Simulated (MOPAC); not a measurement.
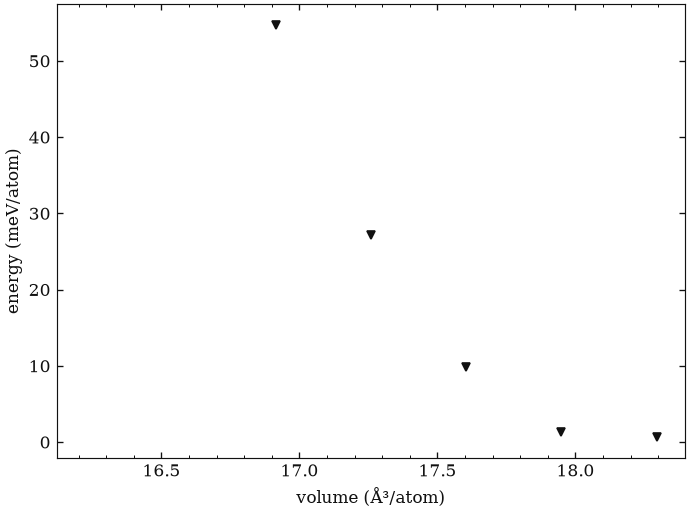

The picture above shows the energy against volume for CaGaSiH, space group P3m1 (No. 156).

Structure:
```cif
data_structure
_symmetry_space_group_name_H-M 'P 1'
_symmetry_Int_Tables_number 1
_cell_length_a 4.0911
_cell_length_b 4.0911
_cell_length_c 4.7628
_cell_angle_alpha 90.000
_cell_angle_beta 90.000
_cell_angle_gamma 120.000
_cell_volume 69.04
loop_
_atom_site_label
_atom_site_type_symbol
_atom_site_fract_x
_atom_site_fract_y
_atom_site_fract_z
_atom_site_occupancy
Ga1 Ga 0.00000 0.00000 0.55680 1
Ca1 Ca 0.33333 0.66667 0.00000 1
Si1 Si 0.66667 0.33333 0.43370 1
H1 H 0.00000 0.00000 0.92500 1
```

Computed with MOPAC 23.2.5: tight-binding or semiempirical theory, no spin polarisation; energies at scaled volumes of the given cell, shape and fractions fixed, counted from the fit's minimum, third-order Birch-Murnaghan fit. Level: PM7.

k mesh 1×1×1; occupations none; potentials the method's own minimal valence basis; program settings supercell 3,3,2.

The points at volume 16.22 Å³/atom and 16.57 Å³/atom are left out of the plot. What values does the calculation give there?

```json
{"volume (Å³/atom)": "16.22", "energy (meV/atom)": "144"}
{"volume (Å³/atom)": "16.57", "energy (meV/atom)": "93"}
```

Note: gamma point supercell; shape and atomic fractions are frozen while scaling, which makes layered, chain and framework solids too stiff.

Timing: 7 timed runs behind this took 4.4 to 40 s of wall time each (median 6.2 s), on one thread of Arm Neoverse V1. Launch command: `mopac CaGaSiH.mop`. The hosts were shared, so the times are rough.
